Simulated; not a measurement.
# CH (doublet): from a generated start to a stationary point

Aim: relax a generated start of CH (doublet) and see which bonds hold.

Program: an electronic-structure code, Gaussian basis. Level of theory: UKS PBE0/def2-SVP. These are calculated values, not measurements.

## Step 1: The starting structure

2 atoms, charge 0, spin multiplicity 2.

Atoms are counted from 1 here; the program's logs count them from 0.

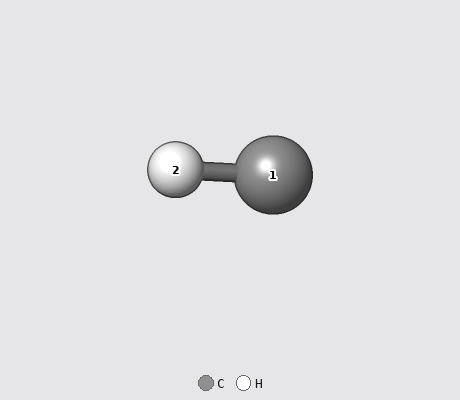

Start geometry, drawn with carbon grey, hydrogen white; atoms are numbered from 1 in the order of the file.

As a file:

```xyz
2
CH
C     0.1559   -0.5407    0.1991
H     0.4278   -1.4913    0.5516
```

The start is a generated structure. Sticks and bond lists go by distance. 

## Step 2: Relaxation

in.yaml

```yaml
crystal:
  periodic: [false, false, false]
  atoms:
    - {symbol: C, position_ang: [0.155910, -0.540660, 0.199090]}
    - {symbol: H, position_ang: [0.427810, -1.491330, 0.551620]}
basis:
  gaussian: {orbitals: def2-SVP}
magnetization: {spin_polarized: true, initial_magnetization: 1}
hamiltonian: {xc: pbe0}
relax: {f_tol: 0.01, max_steps: 150}
```

The run is started by

```bash
dft run in.yaml --threads 1 --pin off --events-out ev --progress --plain --max-ram 15360MiB --backend cuda --devices 0, --max-vram 18GiB
```

Standard output:

```text
Functional definition: PBE0
  name "PBE0"
  cite "Adamo & Barone, J. Chem. Phys. 110, 6158 (1999) doi:10.1063/1.478522"
  cite "Perdew, Burke & Ernzerhof, Phys. Rev. Lett. 77, 3865 (1996) doi:10.1103/PhysRevLett.77.3865"
  parent pbe
  parameter a = 0.25
  parameter kappa = 0.804
  parameter beta = 0.06672455060314922
  exchange = (1 - a)*pbe_x(kappa = kappa, mu = beta*pi^2/3) + a*exact_x
  correlation = pbe_c(beta = beta)
217 factors; integrals over basis functions are off by at most 4.7e-4 eV
mean field evaluation 1: about -1044.3249 eV, gradient 6.2e0 eV
mean field evaluation 2: about -1044.5042 eV, gradient 3.2e0 eV
mean field evaluation 4: about -1044.5721 eV, gradient 4.3e-2 eV
mean field evaluation 8: about -1044.5714 eV, gradient 2.6e-4 eV
mean field evaluation 16: about -1044.6004 eV, gradient 1.7e-4 eV
mean field -1044.60043800 eV, -38.3883580409 hartree, gradient 7.5e-6 eV, S^2 0.969348; 4 other end points of the search recorded, 0 dependent functions left out
the calculation of the forces begins
reference -1044.60044884 eV, -38.3883584393 hartree; 4, 3 occupied and 15, 16 virtual orbitals, 217 factors
relax step   1: F+E_penalty+E_count = -1044.60043800 eV  Δ(F+E_penalty+E_count) = +0.000e0 eV  max|allowed force component| = 2.649e0 eV/Å  Δτ_max = 0.0000 Å  (77 SCF iters, accepted)
these checks for a lower state are left out or cut short: starts, cluster_reference, orbital_swaps, neighbouring_geometries, increment
217 factors; integrals over basis functions are off by at most 6.0e-4 eV
mean field evaluation 32: about -1044.6860 eV, gradient 1.4e0 eV
mean field -1044.69963822 eV, -38.3920035818 hartree, gradient 1.0e-5 eV, S^2 0.942037; 0 other end points of the search recorded, 0 dependent functions left out
the calculation of the forces begins
reference -1044.69964897 eV, -38.3920039769 hartree; 4, 3 occupied and 15, 16 virtual orbitals, 217 factors
relax step   2: F+E_penalty+E_count = -1044.69963822 eV  Δ(F+E_penalty+E_count) = -9.920e-2 eV  max|allowed force component| = 6.970e-1 eV/Å  Δτ_max = 0.0277 Å  (32 SCF iters, accepted)
these checks for a lower state are left out or cut short: starts, cluster_reference, orbital_swaps, neighbouring_geometries, increment
217 factors; integrals over basis functions are off by at most 6.6e-4 eV
mean field -1044.70887774 eV, -38.3923431280 hartree, gradient 2.2e-5 eV, S^2 0.931049; 0 other end points of the search recorded, 0 dependent functions left out
the calculation of the forces begins
reference -1044.70888847 eV, -38.3923435223 hartree; 4, 3 occupied and 15, 16 virtual orbitals, 217 factors
relax step   3: F+E_penalty+E_count = -1044.70887774 eV  Δ(F+E_penalty+E_count) = -9.240e-3 eV  max|allowed force component| = 8.978e-2 eV/Å  Δτ_max = 0.0108 Å  (29 SCF iters, accepted)
these checks for a lower state are left out or cut short: starts, cluster_reference, orbital_swaps, neighbouring_geometries, increment
217 factors; integrals over basis functions are off by at most 6.7e-4 eV
mean field -1044.70904767 eV, -38.3923493726 hartree, gradient 2.6e-5 eV, S^2 0.929354; 0 other end points of the search recorded, 0 dependent functions left out
the calculation of the forces begins
reference -1044.70905840 eV, -38.3923497668 hartree; 4, 3 occupied and 15, 16 virtual orbitals, 217 factors
relax step   4: F+E_penalty+E_count = -1044.70904767 eV  Δ(F+E_penalty+E_count) = -1.699e-4 eV  max|allowed force component| = 3.275e-3 eV/Å  Δτ_max = 0.0017 Å  (27 SCF iters, accepted)
217 factors; integrals over basis functions are off by at most 6.7e-4 eV
mean field evaluation 64: about -1044.6906 eV, gradient 2.3e-3 eV
mean field -1044.70904767 eV, -38.3923493726 hartree, gradient 2.6e-5 eV, S^2 0.929354; 5 other end points of the search recorded, 0 dependent functions left out
the calculation of the forces begins
reference -1044.70905840 eV, -38.3923497668 hartree; 4, 3 occupied and 15, 16 virtual orbitals, 217 factors
Total energy: -1044.70905840 eV, -38.3923497668 hartree
Atom 0 at     0.145504    -0.504278     0.185599 Å, force    -0.000937     0.003275    -0.001215 eV/Å
Atom 1 at     0.438216    -1.527712     0.565111 Å, force     0.000937    -0.003275     0.001215 eV/Å
Dipole moment:     0.079142    -0.272110     0.115014 e Å
```

It took 2 s on 1 × NVIDIA H100 80GB HBM3 with 1 thread of AMD EPYC 7R13 (Zen 3), shared host; peak host memory 1.9 GiB.

Relaxation path:

| step | energy from step 1 (eV) | largest force component (eV/Å) |
| --- | --- | --- |
| 1 | 0.0000 | 2.6488 |
| 2 | -0.0992 | 0.6970 |
| 3 | -0.1084 | 0.0898 |
| 4 | -0.1086 | 0.0033 |

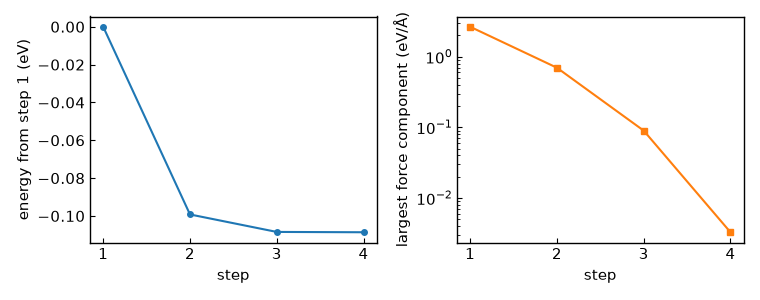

Energy and largest force along the relaxation.

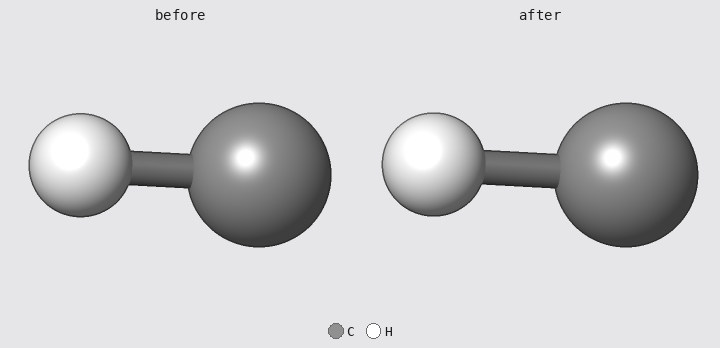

Before and after, at one scale.

The bond:

| bond | before (Å) | after (Å) | change (Å) |
| --- | --- | --- | --- |
| C1–H2 | 1.050 | 1.130 | +0.080 |

Mulliken charges at the end point, from the report:

| atom | value (e) |
| --- | --- |
| C1 | -0.07 |
| H2 | 0.07 |

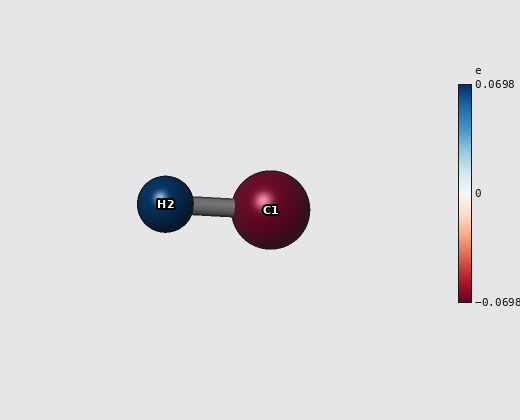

Mulliken charges at the end point, from the report, as colours on the atoms.

At the end: Bond lengths: C1–H2 1.130 Å.

## Step 3: Summary of results

| quantity | value |
| --- | --- |
| steps | 4 |
| energy gained | 0.109 eV |
| shift from the start (rms) | 0.040 Å |
| total energy | -1044.7091 eV |
| dipole moment | 1.47 D |
| ⟨S²⟩ | 0.929 |

The bonds of the start are those of the end. C1–H2 went from 1.050 to 1.130 Å. The determinant is spin-contaminated (excess 0.18). No vibrations were run, so this is a stationary point, not a proven minimum, and this spin need not be the ground state's.
